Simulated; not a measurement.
# Angle-resolved view of monolayer TiBrO, part 3 of 4

Wanted: the bands by layer, the work function or ionisation potential, and valence spectra of monolayer TiBrO.

DFT, PBEsol, plane-wave PAW, default files, scalar-relativistic (the session's first sound run).

So far, work function, upper face (eV): step 3 (relaxation) 4.86.

### Step 4. Layer-resolved bands, DOS and potential (continued)

Broadened DOS, unweighted empty DOS against E, zero at the Fermi level; read off at these points:

```csv
E (eV),"broadened DOS, unweighted empty DOS (states/eV/cell)"
-0.93,6.1e-4
-0.62,0.0282
-0.33,0.373
-0.12,1.11
-0.03,1.64
0.17,2.81
0.47,4.41
0.78,5.22
0.97,4.94
1.27,4.67
1.57,6.50
```

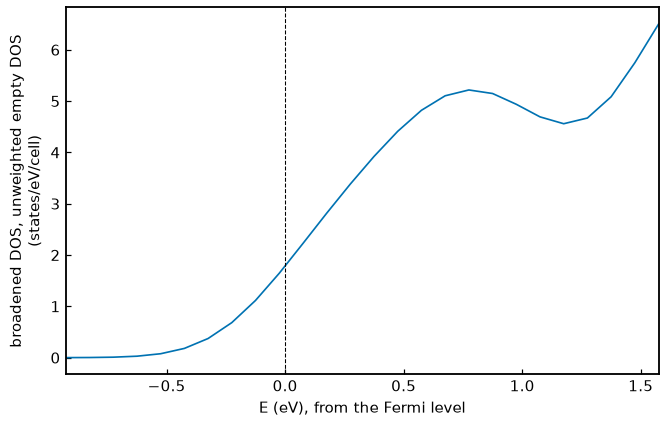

Broadened DOS, unweighted empty DOS against E.

The spectra weight each projected shell by its atomic cross section (Dirac–Hartree–Slater) and angular factor, for linear light with the analyser at 30° from the polarisation. Broadening, on top of any smearing of the DOS itself: a Gaussian of 0.6 eV and a Lorentzian of 0.1 eV plus 0.05 times the binding energy (full widths), Fermi edge at 77 K. Each atom is damped by exp[−depth/(λ cos θ)], θ = 0° from the normal, λ from the universal curve. Curves are cut 10 eV under the photon energy, above any shell that the free atom's threshold puts out of reach, or at the lower edge of the window: 11.2 eV at 21.2 eV, 22.7 eV at 150 eV, 22.7 eV at 1486.7 eV and 22.7 eV at 5414.7 eV. A star in tables and legends marks shells that hold the states left over by the projection (0.6 % of the filled ones), a stand-in for orbitals that the files don't project on. Dipole terms alone, which is rough above 3 keV; no background, satellites or final-state effects.

Share of each shell in the spectrum's area (%), by photon energy:

```csv
shell,21.2 eV,150 eV,1486.7 eV,5414.7 eV
Br 4s,0.0,7.7,27.7,49.3
Br 4p,57.7,8.6,48.7,37.2
Ti 4s,0.1,0.5,1.3,1.7
Ti 3d,11.0,28.9,1.9,0.2
O 2s,0.0,20.6,18.2,11.2
O 2p,31.3,33.6,2.1,0.3
```

Regions along c: top from 11.4 to 16.8 Å, middle from 8.9 to 11.4 Å.

States with weight above 0.08 nearest the zero at X of the zone, within the window kept, -8.0 to 2.3 eV (levels that the program groups as degenerate share a row):

```csv
E (eV),"weight, total","weight, top","weight, middle",spin
-2.37,2.00,0.80,0.45,down
-2.35,2.00,0.81,0.42,up
-0.72,2.00,0.35,1.39,down
-0.64,2.00,0.33,1.42,up
0.54,2.00,0.20,1.69,down
0.62,2.00,0.20,1.69,up
1.42,2.00,0.18,1.73,down
1.54,2.00,0.18,1.74,up
2.01,2.00,0.29,1.52,down
2.06,2.00,0.29,1.52,up
```

States with weight above 0.08 nearest the zero at Y of the zone, within the window kept, -8.0 to 2.3 eV (levels that the program groups as degenerate share a row):

```csv
E (eV),"weight, total","weight, top","weight, middle",spin
-3.32,2.00,0.83,0.38,down
-3.32,2.00,0.83,0.38,up
-2.67,2.00,0.89,0.26,down
-2.66,2.00,0.90,0.25,up
0.13,2.00,0.27,1.57,down
0.21,2.00,0.28,1.57,up
1.47,2.00,0.12,1.80,down
1.60,2.00,0.13,1.79,up
1.94,2.00,0.19,1.74,down
2.02,2.00,0.19,1.74,up
```

States with weight above 0.08 nearest the zero at S of the zone, within the window kept, -8.0 to 2.3 eV (levels that the program groups as degenerate share a row):

```csv
E (eV),"weight, total","weight, top","weight, middle",spin
-3.35,2.00,0.91,0.20,down
-3.34,2.00,0.91,0.20,up
0.54,2.00,0.18,1.73,down
0.62,2.00,0.18,1.73,up
1.57,2.00,0.22,1.67,down
1.64,2.00,0.23,1.66,up
1.80,2.00,0.08,1.89,down
1.93,2.00,0.08,1.89,up
2.16,2.00,0.24,1.61,down
2.21,2.00,0.24,1.61,up
```

The largest force component on a free atom is 0.191 eV/Å. The relaxation held a dispersion term that this run leaves out, so the two needn't agree; the term doesn't enter the levels. At the Fermi level the DOS is 4.02 states/eV a cell, and on the broadened curves Ti 3d holds 84 % of the total there.

### Step 5. With spin–orbit coupling

This step: DFT, PBEsol, plane-wave PAW, default files, with spin-orbit coupling.

Spin–orbit coupling splits and shifts levels of heavy atoms, so the bands are solved again with spinors.

Input file input.yaml:

```yaml
crystal:
  lattice:
    - [3.487, 0.0, 0.0]
    - [0.0, 3.787, 0.0]
    - [0.0, 0.0, 20.595024]
  atoms:
    - { symbol: Br, position: [0.5, 0.5, 0.62276621] }
    - { symbol: Ti, position: [0.0, 0.5, 0.5307055401], spin: 0.6, spin_axis: [0, 0, -1] }
    - { symbol: O, position: [0.0, 0.0, 0.527168776] }
    - { symbol: O, position: [0.5, 0.5, 0.4728320036] }
    - { symbol: Ti, position: [0.5, 0.0, 0.4692950158], spin: 0.6, spin_axis: [0, 0, 1] }
    - { symbol: Br, position: [0.0, 0.0, 0.3772324545] }
magnetization:
  noncollinear: true
  spin_orbit: true
kpoints:
  mp_grid: { grid: [8, 8, 1] }
  band_path:
    path:
      - [0.5, 0.0, 0.0]
      - [0.0, 0.0, 0.0]
      - [0.0, 0.5, 0.0]
      - [0.5, 0.5, 0.0]
      - [0.5, 0.0, 0.0]
    npoints: 15
scf:
  occupations: { method: fermi_dirac, width: 0.02 }
  n_extra_bands: 16
hamiltonian:
  xc: pbesol
  pseudopotentials: { kind: paw_fr }
output:
  forces: true
  write_potential: true
  volumetric_format: []
  fatbands: true
```

Command:

```console
dft run input.yaml --threads 4 --pin off --max-ram 8192MiB --backend cpu --events-out ev --progress --plain --runs-dir out
```

Numbers of over 12 decimals in the logs are rounded to 6 here.

Log:

```text
Warning: the atoms were moved onto the symmetric positions of the space group found under crystal.symmetry.tolerance 1.0e-5 (fractional; no operation is sought that the atoms, as they stand in a round, miss by more than twice it, and no atom is moved by as much as it), and the run uses the moved positions. Before a round's move an operation carried an atom to 2.75e-5 Å from where it should land, the largest such dist [...]
[...]
Crystal: 6 atoms, lattice volume = 271.963 Å³
Basis set: ecut = 420 eV, 5311 PW (Γ), exchange–correlation on 48×54×288 points (8 copies of the dense FFT grid, shifted against one another)
Bands: 66, of which v1, the nominal top of the filled ones, is band 50 counted from 1 (49 counted from 0)
Symmetry: 4 space group operations + 4 with time reversal
[...]
k-points: 25 of 64
Projection manifold: j_resolved (fully-relativistic pseudo-atomic orbitals)
[...]
Starting moments: Σ|m| = 1.2 μB on 2 of 6 sites
[...]
SCF iter   1: F=—  HF=-11555.104110 eV  |F-HF|=—  |Δ(HF+E_count)|=         —  Δρ=7.01e-2  dr2=1.61e1  dr2_m=2.57e-1  ethr=3.10e-3  |M|=4.36e-17 ∫|m|=4.27e-1 μB  |m|>n=1.7e-1 m-floor=1.7e-1 τ_xc=3.7e-16 mc-row=1.7e-1  β_m=0.30  ⟨swp⟩=8.1  Hψ=8849  notcnv=0  defer=10
[...]
spin=Noncollinear: Resta preconditioning applied to the charge; magnetization (m_x, m_y, m_z) channels mix plain (no charge-response kernel on spin).
SCF iter   2: F=—  HF=-11551.329200 eV  |F-HF|=—  |Δ(HF+E_count)|=    3.77e0  Δρ=1.95e-2  dr2=1.43e0  dr2_m=1.16e-1  ethr=3.10e-3  |M|=1.97e-16 ∫|m|=4.46e-1 μB  |m|>n=1.9e-1 m-floor=1.9e-1 τ_xc=1.3e-5 mc-row=1.9e-1  β_m=0.30  ⟨swp⟩=3.4  Hψ=3886  notcnv=0  defer=236
[...]
SCF iter   6: F=—  HF=-11551.020656 eV  |F-HF|=—  |Δ(HF+E_count)|=   4.08e-3  Δρ=5.35e-3  dr2=3.80e-3  dr2_m=1.79e-2  ethr=1.97e-5  |M|=4.87e-17 ∫|m|=2.80e-1 μB  |m|>n=1.8e-1 m-floor=1.8e-1 τ_xc=2.4e-5 mc-row=1.8e-1 uncertified=332  β_m=0.30  ⟨swp⟩=3.2  Hψ=3173  notcnv=0  defer=202
[...]
spin-set hold released at iteration 6 (site moments contracting): the magnetisation degrees of freedom join the quasi-Newton model from the next iteration; the mixer history was flushed
SCF iter   7: F=—  HF=-11551.022855 eV  |F-HF|=—  |Δ(HF+E_count)|=   2.20e-3  Δρ=4.45e-3  dr2=6.82e-4  dr2_m=1.24e-2  ethr=7.60e-6  |M|=7.56e-18 ∫|m|=2.46e-1 μB  |m|>n=1.7e-1 m-floor=1.7e-1 τ_xc=2.2e-5 mc-row=1.7e-1 uncertified=376  β_m=0.64  ⟨swp⟩=2.4  Hψ=2631  notcnv=0  defer=202
[...]
SCF iter  18: F=-11551.030370 eV  HF=-11551.030370 eV  |F-HF|=1.82e-10  |Δ(HF+E_count)|=  1.20e-10  Δρ=2.69e-7  dr2=2.70e-10  dr2_m=3.42e-11  ethr=2.16e-12  |M|=5.05e-22 ∫|m|=9.58e-6 μB  |m|>n=0.0e0 m-floor=0.0e0 τ_xc=2.0e-11 mc-row=0.0e0  ⟨swp⟩=8.0  Hψ=8730  notcnv=0
[...]
SCF 1 converged in 18 iterations: F = -11551.030370 eV  dr2 = 2.70e-10
[...]
SCF converged after 18 iterations
Magnetization: |M| = 0.0000 μB,  M = (+0.0000, +0.0000, -0.0000) μB
Absolute magnetization: 0.0000 μB (∫|m|, with the PAW one-centre terms)
  site 0: m = (+0.0000, -0.0000, +0.0000) μB, |m| = 0.0000 μB  (R = 1.06 Å)
  site 1: m = (-0.0000, +0.0000, +0.0000) μB, |m| = 0.0000 μB  (R = 0.78 Å)
  site 2: m = (-0.0000, -0.0000, -0.0000) μB, |m| = 0.0000 μB  (R = 0.78 Å)
  site 3: m = (+0.0000, +0.0000, +0.0000) μB, |m| = 0.0000 μB  (R = 0.78 Å)
  site 4: m = (+0.0000, -0.0000, -0.0000) μB, |m| = 0.0000 μB  (R = 0.78 Å)
  site 5: m = (-0.0000, +0.0000, -0.0000) μB, |m| = 0.0000 μB  (R = 1.06 Å)
Free energy (F): -11551.030370 eV
[...]
Internal energy: -11551.023981 eV  (E = F + TS)
E sigma→0 (E₀):  -11551.027176 eV
Entropy (-TS):   -0.006389 eV (-1.065 meV/atom)
Fermi energy:    0.244251 eV
[...]
--- Forces (eV/Å), atoms counted from 1 ---
  atom   1  Br     0.00000000     0.00000000     0.06706147
  atom   2  Ti     0.00000000    -0.00000000     0.15188887
  atom   3  O      0.00000000     0.00000000     0.15578813
  atom   4  O      0.00000000    -0.00000000    -0.15578813
  atom   5  Ti     0.00000000     0.00000000    -0.15188887
  atom   6  Br     0.00000000     0.00000000    -0.06706147
  max |Σ_I F_I| component: 1.39e-17 eV/Å
--- Band table (eV; the first three rows and the last of 25) ---
  k-point 0: bands = [... 46 lower, -2.1534, -2.1534, -0.9612, -0.9612, -0.1188, -0.1188, 0.7314, 0.7314, ... 12 higher]
  k-point 1: bands = [... 46 lower, -2.2248, -2.2248, -0.5719, -0.5719, -0.1311, -0.1311, 0.8485, 0.8485, ... 12 higher]
  k-point 2: bands = [... 46 lower, -2.3070, -2.3070, -0.0798, -0.0798, 0.2762, 0.2762, 0.9805, 0.9805, ... 12 higher]
  k-point 24: bands = [... 46 lower, -3.0811, -3.0811, 0.8169, 0.8169, 0.8169, 0.8169, 1.8442, 1.8442, ... 12 higher]
```

Elapsed: 2.9 min, on 4 threads of Arm Neoverse V2, shared host; peak memory 2 GiB; 12 min of CPU time.

This step gave:

- free energy: -11551.0304 eV
- energy at zero smearing: -11551.0272 eV
- smearing term TS: 0.006389 eV
- Fermi energy: 0.2443 eV
- work function, upper face: 4.840 eV
- work function, lower face: 4.840 eV

Electronic bands along the path, in eV, zero at the Fermi level; # counts the bands kept:

```csv
point,#11,#12,#13,#14,#15,#16,#17,#18
X,-0.69,-0.69,-0.69,-0.69,0.57,0.57,0.57,0.57
Γ,-1.21,-1.21,-0.36,-0.36,0.49,0.49,0.77,0.77
Y,0.17,0.17,0.17,0.17,1.53,1.53,1.53,1.53
S,0.57,0.57,0.57,0.57,1.60,1.60,1.60,1.60
X,-0.69,-0.69,-0.69,-0.69,0.57,0.57,0.57,0.57
```

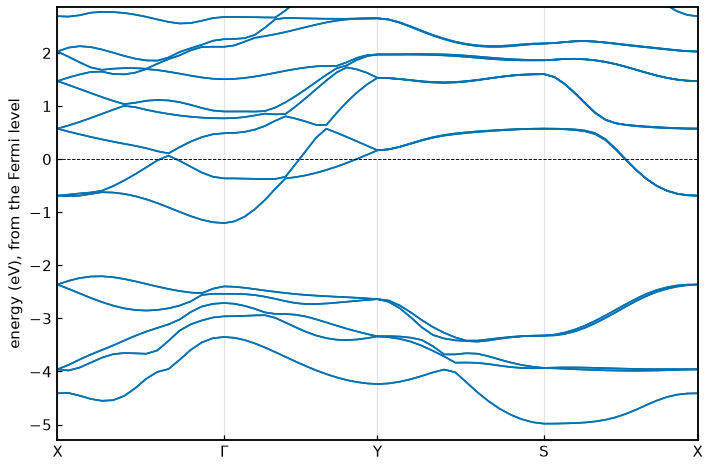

Electronic bands along the path.

The two runs compared:

```csv
quantity,this run,base run,difference
"work function, upper face (eV)",4.8405,4.8528,-0.0123
"work function, lower face (eV)",4.8405,4.8528,-0.0123
```

The starting moments have collapsed: the run ends non-magnetic.

### Step 6. Core levels by total-energy differences

This step: DFT, PBEsol, plane-wave PAW, default files, scalar-relativistic.

System of this step: TiBrO. The cell holds 24 atoms: 8 Br, 8 Ti and 8 O. Cell: a = 6.974 Å, b = 7.574 Å, c = 20.595 Å, α = 90.0°, β = 90.0°, γ = 90.0°. It derives from TiBrO. How the cell was made: sheets cut from a layered crystal; 1 sheet. Regions: L1, 4 atoms (4 Br); L2, 4 atoms (4 Ti); L3, 4 atoms (4 O); mid, 8 atoms (4 O and 4 Ti); rest, 4 atoms (4 Br). Vacuum lies along c.

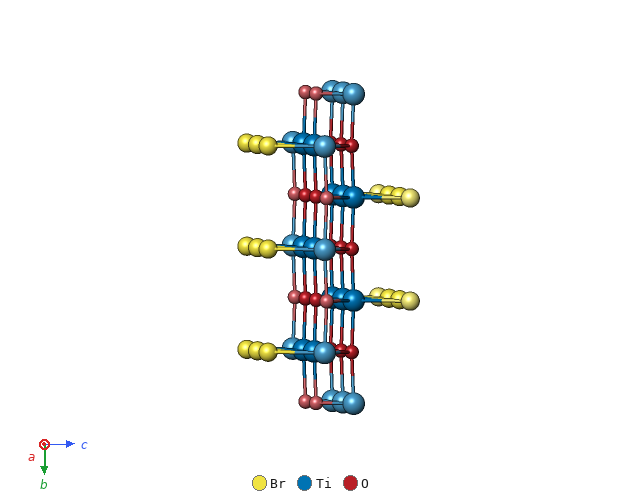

The cell of this step (bromine yellow, titanium blue, oxygen red). Some periodic images of atoms are drawn too.

Core levels are what XPS measures. Each chosen atom gets a core hole in a self-consistent pass of its own, in a cell repeated 2×2×1 to part the hole from its images.

Input file input.yaml:

```yaml
crystal:
  lattice:
    - [6.974, 0.0, 0.0]
    - [0.0, 7.574, 0.0]
    - [0.0, 0.0, 20.595024]
  atoms:
    - { symbol: Br, position: [0.25, 0.25, 0.62276621] }
    - { symbol: Br, position: [0.25, 0.75, 0.62276621] }
    - { symbol: Br, position: [0.75, 0.25, 0.62276621] }
    - { symbol: Br, position: [0.75, 0.75, 0.62276621] }
    - { symbol: Ti, position: [0.0, 0.25, 0.5307055401], spin: -0.6 }
    - { symbol: Ti, position: [0.0, 0.75, 0.5307055401], spin: -0.6 }
    - { symbol: Ti, position: [0.5, 0.25, 0.5307055401], spin: -0.6 }
    - { symbol: Ti, position: [0.5, 0.75, 0.5307055401], spin: -0.6 }
    - { symbol: O, position: [0.0, 0.0, 0.527168776] }
    - { symbol: O, position: [0.0, 0.5, 0.527168776] }
    - { symbol: O, position: [0.5, 0.0, 0.527168776] }
    - { symbol: O, position: [0.5, 0.5, 0.527168776] }
    - { symbol: O, position: [0.25, 0.25, 0.4728320036] }
    - { symbol: O, position: [0.25, 0.75, 0.4728320036] }
    - { symbol: O, position: [0.75, 0.25, 0.4728320036] }
    - { symbol: O, position: [0.75, 0.75, 0.4728320036] }
    - { symbol: Ti, position: [0.25, 0.0, 0.4692950158], spin: 0.6 }
    - { symbol: Ti, position: [0.25, 0.5, 0.4692950158], spin: 0.6 }
    - { symbol: Ti, position: [0.75, 0.0, 0.4692950158], spin: 0.6 }
    - { symbol: Ti, position: [0.75, 0.5, 0.4692950158], spin: 0.6 }
    - { symbol: Br, position: [0.0, 0.0, 0.3772324545] }
    - { symbol: Br, position: [0.0, 0.5, 0.3772324545] }
    - { symbol: Br, position: [0.5, 0.0, 0.3772324545] }
    - { symbol: Br, position: [0.5, 0.5, 0.3772324545] }
magnetization:
  spin_polarized: true
kpoints:
  mp_grid: { grid: [4, 4, 1] }
scf:
  occupations: { method: fermi_dirac, width: 0.02 }
  n_extra_bands: 8
hamiltonian:
  xc: pbesol
  pseudopotentials: { kind: paw }
output:
  forces: true
  write_potential: true
  volumetric_format: []
  core_levels:
    shells: { Br: "3d", O: "1s", Ti: "2p" }
    counted_from: fermi_level
```

Log:

```text
scf.n_extra_bands = 8 over 100 filled bands (N_el = 200.0): the run solves 108 bands
Engine: dft, aarch64-unknown-linux-gnu
Pseudopotentials: kind: paw
Pseudopotential: Br, paw, valence charge 7, recommended cutoff 420 eV (normal), Br.paw
Pseudopotential: Ti, paw, valence charge 12, recommended cutoff 420 eV (normal), Ti.paw
Pseudopotential: O, paw, valence charge 6, recommended cutoff 420 eV (normal), O.paw
Functional definition: PBEsol
  exchange = pbesol_x
  correlation = pbesol_c
Crystal: 24 atoms, lattice volume = 1087.851 Å³
Basis set: ecut = 420 eV, 21311 PW (Γ), exchange–correlation on 96×108×288 points (8 copies of the dense FFT grid, shifted against one another)
Bands: 108, of which v1, the nominal top of the filled ones, is band 100 counted from 1 (99 counted from 0)
Symmetry: 16 space group operations
Space group: Pmm2 (ITA 25), of the structure as read, at distance tolerance 1.0e-4 Å
Magnetic group: BNS 59.408 (UNI 506), of the structure as read, at distance tolerance 1.0e-4 Å
k-points: 9 of 16
Non-local potential: Br, projectors of the file, l = 0: 2, l = 1: 2, l = 2: 2
Non-local potential: Ti, projectors of the file, l = 0: 3, l = 1: 2, l = 2: 3, l = 3: 1
Non-local potential: O, projectors of the file, l = 0: 2, l = 1: 2, l = 2: 1
PAW form: soft (Blöchl's): semilocal exchange-correlation on the pseudo side does not see the compensation charge
PAW frozen core: Br, regenerated for the run's functional, and the local potential with it (the file was generated under x = pbe(κ = 0.804, μ = 0.219515), c = pbe(β = 0.066725))
PAW frozen core: Ti, regenerated for the run's functional, and the local potential with it (the file was generated under x = pbe(κ = 0.804, μ = 0.219515), c = pbe(β = 0.066725))
PAW frozen core: O, regenerated for the run's functional, and the local potential with it (the file was generated under x = pbe(κ = 0.804, μ = 0.219515), c = pbe(β = 0.066725))
PAW one-centre angular grid: Br, 110 points (default); XC on 64 Gauss nodes
PAW one-centre angular grid: Ti, 590 points (default); XC on 64 Gauss nodes
PAW one-centre angular grid: O, 110 points (default); XC on 64 Gauss nodes
Initial density: superposition of atomic densities (neutral atoms: chi_scale 0, normalization atom)
Starting moments: Σ|m| = 4.8 μB on 8 of 24 sites
Starting magnetic order: antiferromagnet; an inversion exchanges its spin sublattices: spin-degenerate at every k-point
Initial wavefunctions: pseudopotential atomic-orbital guess
Functional: x = pbesol(κ = 0.804, μ = 0.123457), c = pbesol(β = 0.046)
[...]
E_smearing   = -0.021625  (= −TS)
  E_closure    = 0.000000  (closes the sum)
  Σ components = -46200.753336   (vs F -46200.753336, Δ=0.00e0)
--- Forces (eV/Å), atoms counted from 1 ---
  atom   1  Br     0.00000000    -0.00000000     0.06079419
  atom   2  Br     0.00000000    -0.00000000     0.06079419
  atom   3  Br     0.00000000    -0.00000000     0.06079419
  atom   4  Br    -0.00000000    -0.00000000     0.06079419
  atom   5  Ti    -0.00000000    -0.00000000     0.19069987
  atom   6  Ti    -0.00000000     0.00000000     0.19069987
  atom   7  Ti    -0.00000000     0.00000000     0.19069987
  atom   8  Ti    -0.00000000    -0.00000000     0.19069987
[...]
atom  21  Br     0.00000000     0.00000000    -0.06044116
  atom  22  Br     0.00000000     0.00000000    -0.06044116
  atom  23  Br    -0.00000000     0.00000000    -0.06044116
  atom  24  Br    -0.00000000     0.00000000    -0.06044116
  max |Σ_I F_I| component: 1.13e-6 eV/Å
--- Band table (eV; the first three rows and the last of 18) ---
  k-point 0 ↑: bands = [... 96 lower, -1.0438, -0.4890, -0.4890, -0.1562, 0.3668, 0.3668, 0.6893, 0.7693, ... 4 higher]
  k-point 1 ↑: bands = [... 96 lower, -0.6502, -0.3346, -0.3346, -0.1699, 0.0768, 0.6784, 0.7345, 0.7346, ... 4 higher]
  k-point 2 ↑: bands = [... 96 lower, -0.1211, -0.1211, 0.2012, 0.2012, 0.2799, 0.2799, 0.2799, 0.2799, ... 4 higher]
  k-point 8 ↓: bands = [... 96 lower, 0.2646, 0.2646, 0.2646, 0.2646, 0.3092, 0.3092, 0.3092, 0.3092, ... 4 higher]
--- Core levels from the Fermi level (as output.core_levels.counted_from types it; a hole's nearest image at 7.0 Å) ---
  atom         alike  shell      binding/eV   shift/eV difference/eV images/eV   SCF
  Br 0             4     3d          68.843     +0.000        68.843         –    20
  Ti 4             4     2p         453.946     +0.000       453.946         –    20
  O 8              4     1s               –          –             –         –     –
  O 12             4     1s               –          –             –         –     –
  Ti 16            4     2p         453.946     +0.000       453.946         –    20
  Br 20            4     3d          68.843     -0.000        68.843         –    20
  the dataset of Br with a 3d hole: scattering error 0.012 eV (0.002 eV in the local channel); free atom: scalar-relativistic, large and small components
  the two lines of Br's 3d: 3d3/2 +0.616 eV and 3d5/2 -0.411 eV off its levels, 2 : 3 in strength
  the dataset of Ti with a 2p hole: scattering error 0.003 eV; free atom: scalar-relativistic, large and small components
  the two lines of Ti's 2p: 2p1/2 +3.743 eV and 2p3/2 -1.871 eV off its levels, 1 : 2 in strength
  the dataset of O with a 1s hole: scattering error 0.001 eV (0.001 eV in the local channel); free atom: scalar-relativistic, large and small components
  Br 0 3d: seeded_moment_not_kept
  Ti 4 2p: seeded_moment_not_kept
  Ti 16 2p: seeded_moment_not_kept
  Br 20 3d: seeded_moment_not_kept
Error: core levels: 2 of 6 not solved. The first is O 8 1s: beside the hole the other atoms' moments, 0.55 μ_B in the run without it, are gone or turned over by 0.31, a larger change than a hole causes, so the two cells are in unlike states. Fix: type the starting moments and occupations of the run's own state, unless the hole started from it, as in most collinear magnets
[key lines of the parts left out:]
SCF converged after 9 iterations
Magnetization: 0.9469 μB (100.4735 up, 99.5265 down)
Free energy (F): -46200.753336 eV
Fermi energy:    0.232999 eV
```

Run time: 24 min. Hardware: 4 threads; peak memory 4 GiB.

The run ended with an error after its SCF loop had closed; no result of it is taken.

The program's message: “Error: core levels: 2 of 6 not solved. The first is O 8 1s: beside the hole the other atoms' moments, 0.55 μ_B in the run without it, are gone or turned over by 0.31, a larger change than a hole cause …”

[end of part 3 of 4]

[Logs are printed without paths, hosts, clocks, repeated set-up lines and the standing remarks that a program may print on its own settings, such as how far it seeks lower states.]

[Hosts, paths, dates, database ids (printed as entryN), source tags and the programs' standing remarks are cut or masked in the printed files.]

[Maps of the electrostatic potential energy from the program leave out the sawtooth potential of an applied field or a dipole correction, so their vacuum need not be flat; work functions include it.]
